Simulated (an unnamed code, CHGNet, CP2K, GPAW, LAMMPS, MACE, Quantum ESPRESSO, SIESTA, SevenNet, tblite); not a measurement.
## CP2K runs on amorphous 35Lu2O3-65HfO2 (mol %) (63 atoms)

How do the settings of CP2K change the result for amorphous 35Lu2O3-65HfO2 (mol %) (63 atoms)? A plane-wave run serves as the yardstick.

Main program and level: CP2K 2026.2; the method is named at each step.

### 1. Starting point

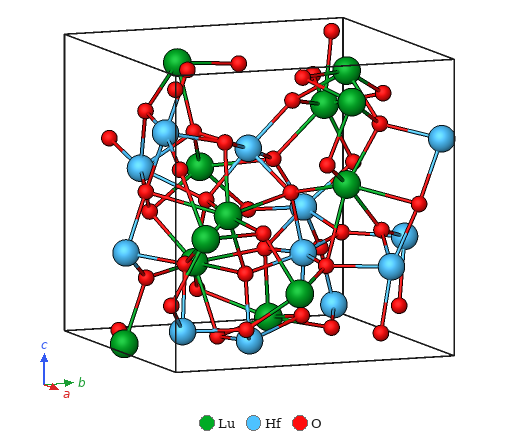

The cell as given, slightly off an axis (lutetium green, hafnium blue, oxygen red). Bonds to atoms that aren't drawn are left out. Some periodic images of atoms are drawn too.

The cell holds 63 atoms: 12 Lu, 11 Hf and 40 O. Its edges and angles: a = 9.589 Å, b = 9.589 Å, c = 9.589 Å, α = 90.0°, β = 90.0°, γ = 90.0°. 63 atoms (12 Er, 11 Zr, 40 O) placed at random at 6.84 g/cm³, melted at 5000 K for 10 ps at fixed volume with the Morse and Coulomb pair potential with partial charges (Pedone, Malavasi, Menziani, Cormack and Segre, J. Phys. Chem. B 110, 11780 (2006)). Quenched from 5000 K to 300 K at 10 K/ps and fixed volume, held 10 ps at zero pressure, then minimised at fixed cell. Then Er was replaced by Lu, Zr was replaced by Hf and the cell scaled by 1.003 (the potential has no terms for the new elements, so the cell is a start for a DFT relaxation).

The yardstick, on the same geometry:

| Property | Result |
| --- | --- |
| method | Kohn-Sham DFT, PBE, PAW, plane waves (unnamed code); cutoff 420 eV, Γ point, fermi-dirac smearing of 0.05 eV; PAW set soft_2 |
| r.m.s. force component | 0.3687 eV/Å |
| longest force | 1.432 eV/Å |
| pressure | -6.964 GPa |
| gap (highest filled to lowest empty level) | 3.333 eV |
| SCF cycles | 12 |
| time | 27 s on 4 threads of Arm Neoverse V1, shared host |
| CPU time | 1.7 min |

### 2. PBE, DZVP-MOLOPT-SR, 600/50 Ry, diagonalisation

Method: Kohn-Sham DFT, PBE, GTH-PBE pseudopotentials, Gaussian and plane waves, DZVP-MOLOPT-SR-GTH, diagonalisation.

The input, input.inp:

```
&GLOBAL
  PROJECT cell
  RUN_TYPE ENERGY_FORCE
  PRINT_LEVEL LOW
&END GLOBAL
&FORCE_EVAL
  METHOD QS
  STRESS_TENSOR ANALYTICAL
  &DFT
    BASIS_SET_FILE_NAME BASIS_MOLOPT
    BASIS_SET_FILE_NAME BASIS_MOLOPT_UCL
    POTENTIAL_FILE_NAME GTH_POTENTIALS
    &MGRID
      CUTOFF 600
      REL_CUTOFF 50
      NGRIDS 5
    &END MGRID
    &QS
      EPS_DEFAULT 1.0E-12
    &END QS
    &SCF
      SCF_GUESS ATOMIC
      EPS_SCF 5.0E-06
      MAX_SCF 200
      ADDED_MOS 14
      &DIAGONALIZATION
        ALGORITHM STANDARD
      &END DIAGONALIZATION
      &SMEAR ON
        METHOD FERMI_DIRAC
        ELECTRONIC_TEMPERATURE [K] 580
      &END SMEAR
      &MIXING
        METHOD BROYDEN_MIXING
        ALPHA 0.3
        NBROYDEN 12
      &END MIXING
      &PRINT
        &RESTART OFF
        &END RESTART
      &END PRINT
    &END SCF
    &XC
      &XC_FUNCTIONAL PBE
      &END XC_FUNCTIONAL
    &END XC
    &PRINT
      &MULLIKEN ON
      &END MULLIKEN
      &HIRSHFELD ON
        SHAPE_FUNCTION DENSITY
      &END HIRSHFELD
      &MO ON
        EIGENVALUES T
        OCCUPATION_NUMBERS T
        MO_INDEX_RANGE 325 348
        &EACH
          QS_SCF 0
        &END EACH
        ADD_LAST NUMERIC
      &END MO
    &END PRINT
  &END DFT
  &SUBSYS
    &CELL
      A 9.58924 0.00000 0.00000
      B 0.00000 9.58924 0.00000
      C 0.00000 0.00000 9.58924
    &END CELL
    &COORD
      SCALED
      Lu 0.32385 0.33580 0.25726
      Lu 0.95014 0.65268 0.86800
      Lu 0.19646 0.32667 0.91361
      Lu 0.30220 0.81252 0.75970
      Lu 0.08054 0.45386 0.53888
      Lu 0.94181 0.13166 0.43318
      Lu 0.64948 0.32819 0.46030
      Lu 0.41059 0.05070 0.01050
      Lu 0.77561 0.70392 0.56273
      Lu 0.62971 0.76164 0.92305
      Lu 0.93880 0.47022 0.23007
      Lu 0.30617 0.61011 0.05521
      Hf 0.93189 0.98260 0.72345
      Hf 0.57805 0.13196 0.74070
      Hf 0.55620 0.99906 0.34052
      Hf 0.24076 0.76163 0.40849
      Hf 0.55746 0.63480 0.30549
      Hf 0.77154 0.11615 0.09887
      Hf 0.27792 0.16187 0.57808
      Hf 0.08059 0.93515 0.04685
      Hf 0.91821 0.80766 0.29969
      Hf 0.61978 0.41710 0.02985
      Hf 0.42301 0.49095 0.64713
      O 0.07898 0.86102 0.82762
      O 0.53898 0.63675 0.09125
      O 0.61804 0.19466 0.95557
      O 0.13965 0.42025 0.13761
      O 0.94953 0.89419 0.51061
      O 0.40304 0.38823 0.01623
      O 0.57804 0.41900 0.24993
      O 0.44318 0.81803 0.34875
      O 0.13734 0.86323 0.25200
      O 0.18395 0.12139 0.02072
      O 0.36172 0.14654 0.78366
      O 0.52112 0.93609 0.82193
      O 0.40638 0.34657 0.47909
      O 0.89805 0.03986 0.93700
      O 0.71145 0.85420 0.39166
      O 0.81382 0.32804 0.09910
      O 0.24097 0.36826 0.68450
      O 0.45697 0.63615 0.80521
      O 0.57911 0.34523 0.69684
      O 0.42020 0.12556 0.23051
      O 0.93116 0.57222 0.65677
      O 0.77164 0.10689 0.64528
      O 0.25922 0.93373 0.55353
      O 0.78055 0.62769 0.29359
      O 0.04895 0.63941 0.37977
      O 0.15674 0.56314 0.89144
      O 0.62526 0.95220 0.11886
      O 0.92661 0.01370 0.21353
      O 0.49971 0.09260 0.53402
      O 0.88473 0.36038 0.43189
      O 0.58238 0.58064 0.51539
      O 0.33402 0.58585 0.29200
      O 0.71283 0.14803 0.31713
[... 3 atom lines left out ...]
      O 0.94806 0.75780 0.08282
      O 0.15549 0.24387 0.41029
      O 0.74927 0.55622 0.92803
      O 0.79476 0.81519 0.76418
    &END COORD
    &KIND Lu
      BASIS_SET DZVP-MOLOPT-SR-GTH-q25
      POTENTIAL GTH-PBE-q25
    &END KIND
    &KIND Hf
      BASIS_SET DZVP-MOLOPT-SR-GTH-q12
      POTENTIAL GTH-PBE-q12
    &END KIND
    &KIND O
      BASIS_SET DZVP-MOLOPT-SR-GTH-q6
      POTENTIAL GTH-PBE-q6
    &END KIND
  &END SUBSYS
  &PRINT
    &FORCES ON
    &END FORCES
    &STRESS_TENSOR ON
    &END STRESS_TENSOR
  &END PRINT
&END FORCE_EVAL
```

Command:

```sh
OMP_NUM_THREADS=1 mpirun -np 4 cp2k.psmp -i input.inp > output.txt
```

Numbers of over 12 decimals in the logs are rounded to 6 here.

The program printed:

```text
CP2K| version string:                                       CP2K version 2026.2
 CP2K| Input file name                                                 input.inp
 GLOBAL| Basis set file name                                        BASIS_MOLOPT
 GLOBAL| Potential file name                                      GTH_POTENTIALS
 GLOBAL| Run type                                                   ENERGY_FORCE
 GLOBAL| Total number of message passing processes                             4
 GLOBAL| Number of threads for this process                                    1
 TOTAL NUMBERS AND MAXIMUM NUMBERS
  Total number of            - Atomic kinds:                                   3
                             - Atoms:                                         63
                             - Shell sets:                                    63
                             - Shells:                                       408
                             - Primitive Cartesian functions:                350
                             - Cartesian basis functions:                   1573
                             - Spherical basis functions:                   1310
  Maximum angular momentum of- Orbital basis functions:                        4
                             - Local part of the GTH pseudopotential:          2
                             - Non-local part of the GTH pseudopotential:      4
 SCF PARAMETERS         Density guess:                                    ATOMIC
                        max_scf:                                             200
                        eps_scf:                                        5.00E-06
                        added MOs                                        14    0
                        Mixing method:                            BROYDEN_MIXING
                                                charge density mixing in g-space
                        Smear method:                                FERMI_DIRAC
                        Electronic temperature [K]:                        580.0
                        Electronic temperature [a.u.]:                  1.84E-03
                        Accuracy threshold:                             1.00E-10
 Extrapolation method: initial_guess
 Number of electrons:                                                        672
 Number of occupied orbitals:                                                336
 Number of molecular orbitals:                                               350
 Number of orbital functions:                                               1310
 Number of independent orbital functions:                                   1310
 SCF WAVEFUNCTION OPTIMIZATION
  Step     Update method      Convergence         Total energy    Change
     1 NoMix/Diag. 0.30E+00     2.42817290     -4341.0717630833 -4.34E+03
     2 Broy./Diag. 0.30E+00     0.34623716     -4280.6262912876  6.04E+01
     3 Broy./Diag. 0.30E+00     0.08333433     -4339.6258893751 -5.90E+01
     4 Broy./Diag. 0.30E+00     0.03704671     -4343.0524570022 -3.43E+00
[...]
13 Broy./Diag. 0.30E+00     0.00000588     -4340.7252341801 -1.47E-03
    14 Broy./Diag. 0.30E+00     0.00000307     -4340.7253463194 -1.12E-04
  *** SCF run converged in    14 steps ***
  Electronic density on regular grids:       -671.9999999999        0.0000000001
  Core density on regular grids:              671.9999999996       -0.0000000004
  Total charge density on r-space grids:       -0.0000000002
  Total charge density g-space grids:          -0.0000000002
  Overlap energy of the core charge distribution:               7.54343e-08
  Self energy of the core charge distribution:              -6723.520639
  Core Hamiltonian energy:                                   1841.707236
  Hartree energy:                                            1029.033697
  Exchange-correlation energy:                               -487.945641
  Electronic entropic energy:                                  -0.000000
  Fermi energy:                                                 0.289721
  Total energy:                                             -4340.725346
  Total energy (extrapolated to T->0):                      -4340.725346
 MO| EIGENVALUES AND OCCUPATION NUMBERS
 MO|
 MO|  Index      Eigenvalue [a.u.]        Eigenvalue [eV]             Occupation
 MO|    325               0.197721               5.380256               2.000000
 MO|    326               0.199708               5.434333               2.000000
 MO|    327               0.201301               5.477678               2.000000
[...]
MO|    347               0.392204              10.672415               0.000000
 MO|    348               0.393353              10.703685               0.000000
 MO| Sum:                                                             672.000000
 MO| E(Fermi):            0.289721 a.u.          7.883708 eV
 !-----------------------------------------------------------------------------!
                     Mulliken Population Analysis
 #  Atom  Element  Kind  Atomic population                           Net charge
       1     Lu       1         24.159872                              0.840128
       2     Lu       1         24.303642                              0.696358
       3     Lu       1         24.151016                              0.848984
[...]
62     O        3          6.561703                             -0.561703
      63     O        3          6.568485                             -0.568485
 # Total charge                            672.000000                 -0.000000
 !-----------------------------------------------------------------------------!
 !-----------------------------------------------------------------------------!
                           Hirshfeld Charges
  #Atom  Element  Kind  Ref Charge     Population                    Net charge
      1       Lu     1      25.000         24.199                         0.801
      2       Lu     1      25.000         24.263                         0.737
      3       Lu     1      25.000         24.082                         0.918
[...]
62       O      3       6.000          6.445                        -0.445
     63       O      3       6.000          6.383                        -0.383
  Total Charge                                                            0.002
 !-----------------------------------------------------------------------------!
 ENERGY| Total FORCE_EVAL ( QS ) energy [hartree]          -4340.725296
 FORCES| Atomic forces [hartree/bohr]
 FORCES|   Atom     x               y               z               |f|
 FORCES|      1  1.60854588E-02 -1.63469064E-02  1.07911891E-02   2.53458695E-02
 FORCES|      2  2.32637837E-02 -2.01698952E-03 -3.97705266E-03   2.36873137E-02
 FORCES|      3  2.92749368E-04 -2.66109989E-03  9.97563785E-03   1.03286255E-02
[...]
FORCES|     62 -1.14261996E-02 -7.16477145E-03  9.24402822E-03   1.63506589E-02
 FORCES|     63 -1.96131752E-03 -1.71588048E-02 -6.97382311E-03   1.86254008E-02
 FORCES| Sum     4.14566310E-02 -3.45152429E-02 -1.79448200E-02
 FORCES| Total atomic force                                       5.68504249E-02
 STRESS| Analytical stress tensor [bar]
 STRESS|                        x                   y                   z
 STRESS|      x       -9.22678338007E+04  -1.47296753959E+04   7.40826586271E+03
 STRESS|      y       -1.47296753959E+04  -1.04473598898E+05  -2.22314622225E+04
 STRESS|      z        7.40826586271E+03  -2.22314622225E+04  -9.65025348519E+04
 STRESS| 1/3 Trace                                            -9.77479891834E+04
```

Banners, paths, timers and routine set-up lines are dropped from the logs unmarked, and long logs keep their key lines alone; longer cuts are marked.

Numbers from this run, and their distance from the reference:

```yaml
r_m_s_force_component: 0.42 eV/Å
r_m_s_difference_of_force_components: 258.1 meV/Å
longest_difference_of_force_vectors: 1198 meV/Å
force_difference_over_r_m_s_force: 70 %
slope_of_forces_against_the_reference_s: 0.9038
correlation_of_force_components: 0.7935
spacing_of_highest_filled_and_lowest_empty_level: 3.316 eV
gap_difference: -0.0174 eV
pressure: -9.775 GPa
pressure_difference: -2.811 GPa
```

This run lies far from the reference in forces at the same functional. Basis and potentials both differ; the latter hold 672 valence electrons against the reference's 826.

Length of the force difference by element (eV/Å):

| element | atoms | mean | most |
| --- | --- | --- | --- |
| Hf | 11 | 0.11 | 0.21 |
| Lu | 12 | 0.85 | 1.2 |
| O | 40 | 0.26 | 0.49 |

Levels nearest the highest filled one (eV from it): -0.75, -0.69, -0.65, -0.63, -0.58, -0.52, -0.45, -0.42, -0.37, -0.28, -0.18, 0.00, 3.32, 3.47, 3.93, 4.04, 4.08, 4.16, 4.24, 4.30, 4.37, 4.48, 4.54, 4.58.

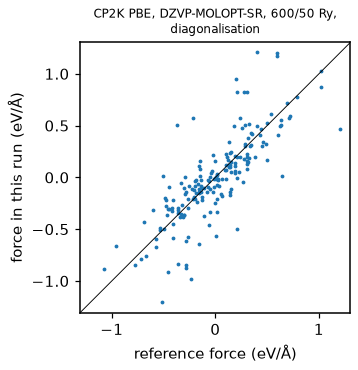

Force components against those of the reference; the line marks equality.

The surroundings of Lu2, picked at random, nearest first, numbered as they follow in the input and with coordinates relative to it.

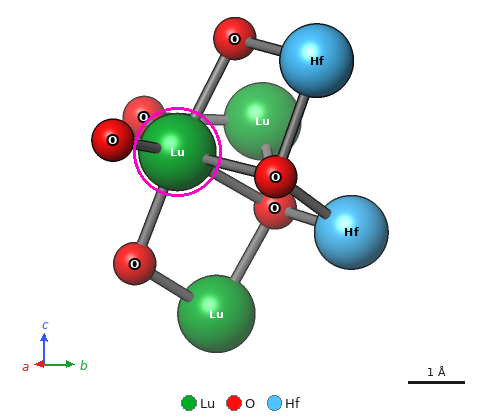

The atoms of the table, within 3.5 Å (arrows a, b, c point along x, y, z); some may hide others; the central atom is ringed.

| atom | x | y | z | distance (Å) | bonds | Hirshfeld charge (e) | Fx | Fy | Fz (eV/Å) |
| --- | --- | --- | --- | --- | --- | --- | --- | --- | --- |
| Lu2 | 0.00 | 0.00 | 0.00 | 0.00 | 6 | 0.74 | 1.20 | -0.10 | -0.20 |
| O49 | 1.98 | -0.86 | 0.22 | 2.17 | 3 | -0.47 | -0.10 | -0.38 | 0.14 |
| O44 | -0.18 | -0.77 | -2.03 | 2.18 | 3 | -0.46 | 0.10 | -0.30 | -0.32 |
| O62 | -1.93 | -0.92 | 0.58 | 2.21 | 3 | -0.45 | -0.59 | -0.37 | 0.48 |
| O60 | -0.02 | 1.01 | 2.06 | 2.29 | 3 | -0.43 | -0.02 | 0.00 | 0.21 |
| O63 | -1.49 | 1.56 | -1.00 | 2.37 | 4 | -0.38 | -0.10 | -0.88 | -0.36 |
| O24 | 1.24 | 2.00 | -0.39 | 2.38 | 4 | -0.38 | -0.04 | -0.22 | 0.07 |
| Lu10 | -3.07 | 1.04 | 0.53 | 3.29 | 6 | 0.86 | 0.50 | 0.95 | 0.57 |
| Lu9 | -1.67 | 0.49 | -2.93 | 3.41 | 6 | 0.90 | 1.21 | -0.50 | 0.59 |
| Hf20 | 1.25 | 2.71 | 1.72 | 3.44 | 7 | 0.53 | 0.42 | 0.46 | -0.14 |
| Hf13 | -0.18 | 3.16 | -1.39 | 3.46 | 6 | 0.53 | 0.12 | 0.72 | 0.32 |

Forces lie 70 % from the reference's.

The difference per atom is largest on Lu (0.85 eV/Å on average, against 0.26 on O). The forces add up to 2.9 eV/Å instead of zero, usually a sign of too coarse a grid.

### 3. PBE, DZVP-MOLOPT-SR, 600/50 Ry, TRS4 filter 1e-04, SCF 1e-05

Method: Kohn-Sham DFT, PBE, GTH-PBE pseudopotentials, Gaussian and plane waves, DZVP-MOLOPT-SR-GTH, linear-scaling purification of the density matrix.

The input, input.inp:

```
&GLOBAL
  PROJECT cell
  RUN_TYPE ENERGY_FORCE
  PRINT_LEVEL LOW
&END GLOBAL
&FORCE_EVAL
  METHOD QS
  STRESS_TENSOR ANALYTICAL
  &DFT
    BASIS_SET_FILE_NAME BASIS_MOLOPT
    BASIS_SET_FILE_NAME BASIS_MOLOPT_UCL
    POTENTIAL_FILE_NAME GTH_POTENTIALS
    &MGRID
      CUTOFF 600
      REL_CUTOFF 50
      NGRIDS 5
    &END MGRID
    &QS
      EPS_DEFAULT 1.0E-10
      LS_SCF T
    &END QS
    &LS_SCF
      PURIFICATION_METHOD TRS4
      EPS_FILTER 1.0E-04
      EPS_SCF 1.0E-05
      MAX_SCF 60
      S_PRECONDITIONER ATOMIC
      MIXING_FRACTION 0.45
      REPORT_ALL_SPARSITIES F
    &END LS_SCF
    &XC
      &XC_FUNCTIONAL PBE
      &END XC_FUNCTIONAL
    &END XC
    &PRINT
      &MULLIKEN ON
      &END MULLIKEN
    &END PRINT
  &END DFT
  &SUBSYS
    &CELL
      A 9.58924 0.00000 0.00000
      B 0.00000 9.58924 0.00000
      C 0.00000 0.00000 9.58924
    &END CELL
    &COORD
      SCALED
[... 63 atom lines left out: the same atoms as in the first run ...]
    &END COORD
    &KIND Lu
      BASIS_SET DZVP-MOLOPT-SR-GTH-q25
      POTENTIAL GTH-PBE-q25
    &END KIND
    &KIND Hf
      BASIS_SET DZVP-MOLOPT-SR-GTH-q12
      POTENTIAL GTH-PBE-q12
    &END KIND
    &KIND O
      BASIS_SET DZVP-MOLOPT-SR-GTH-q6
      POTENTIAL GTH-PBE-q6
    &END KIND
  &END SUBSYS
  &PRINT
    &FORCES ON
    &END FORCES
    &STRESS_TENSOR ON
    &END STRESS_TENSOR
  &END PRINT
&END FORCE_EVAL
```

The program printed:

```text
CP2K| version string:                                       CP2K version 2026.2
 CP2K| Input file name                                                 input.inp
 GLOBAL| Basis set file name                                        BASIS_MOLOPT
 GLOBAL| Potential file name                                      GTH_POTENTIALS
 GLOBAL| Run type                                                   ENERGY_FORCE
 GLOBAL| Total number of message passing processes                             4
 GLOBAL| Number of threads for this process                                    1
 TOTAL NUMBERS AND MAXIMUM NUMBERS
  Total number of            - Atomic kinds:                                   3
                             - Atoms:                                         63
[... lines left out ...]
 Re-scaling the density matrix to get the right number of electrons
[... lines left out ...]
 SCF run converged in     9 steps.
 !-----------------------------------------------------------------------------!
                     Mulliken Population Analysis
 #  Atom  Element  Kind  Atomic population                           Net charge
       1     Lu       1         24.129227                              0.870773
       2     Lu       1         24.250797                              0.749203
       3     Lu       1         24.138400                              0.861600
[...]
62     O        3          6.691825                             -0.691825
      63     O        3          6.511032                             -0.511032
 # Total charge                            672.007397                 -0.007397
 !-----------------------------------------------------------------------------!
 ENERGY| Total FORCE_EVAL ( QS ) energy [hartree]          -4340.574830
 FORCES| Atomic forces [hartree/bohr]
 FORCES|   Atom     x               y               z               |f|
 FORCES|      1  2.25771369E-02 -1.32207329E-02  1.77019465E-02   3.15891405E-02
 FORCES|      2  1.91253549E-02  1.10818193E-02  8.51400863E-03   2.36870062E-02
 FORCES|      3  8.64156731E-04 -4.68793294E-03 -2.61283542E-03   5.43602714E-03
[...]
FORCES|     62 -1.43351626E-02 -4.57013292E-03  1.38775434E-02   2.04687375E-02
 FORCES|     63 -4.62622395E-04 -1.69294936E-02 -4.28545812E-03   1.74696000E-02
 FORCES| Sum     4.14029812E-02 -3.44984125E-02 -1.76132431E-02
 FORCES| Total atomic force                                       5.66972103E-02
 STRESS| Analytical stress tensor [bar]
 STRESS|                        x                   y                   z
 STRESS|      x       -7.31287833919E+04  -1.57488983835E+04   9.97577568353E+03
 STRESS|      y       -1.57488983835E+04  -8.71701383034E+04  -2.44939060907E+04
 STRESS|      z        9.97577568353E+03  -2.44939060907E+04  -9.11164077898E+04
 STRESS| 1/3 Trace                                            -8.38051098284E+04
```

Numbers from this run, and their distance from the reference:

* r.m.s. force component: 0.4982 eV/Å
* r.m.s. difference of force components: 388.8 meV/Å
* longest difference of force vectors: 1898 meV/Å
* force difference over r.m.s. force: 105.5 %
* slope of forces against the reference's: 0.8569
* correlation of force components: 0.6342
* pressure: -8.38 GPa
* pressure difference: -1.416 GPa
* energy less the same-level run's: 64.99 meV/atom
* r.m.s. force difference from the same-level run: 287 meV/Å

This is a coarse setting, run to see what it loses.

Against the first run (70 %), the force difference from the reference is 105 % (9 SCF steps against 14).

The forces add up to 2.9 eV/Å instead of zero, usually a sign of too coarse a grid.

[end of part 1 of 2]

[Also dropped from logs without a mark: logging warnings of Python, and SIESTA's first energy breakdown and zero terms.]

[Logs are printed without paths, hosts, clocks, repeated set-up lines and the standing remarks that a program may print on its own settings, such as how far it seeks lower states.]

[Hosts, paths, dates, database ids (printed as entryN), source tags and the programs' standing remarks are cut or masked in the printed files.]

[This study's Quantum ESPRESSO runs used version 7.5.]
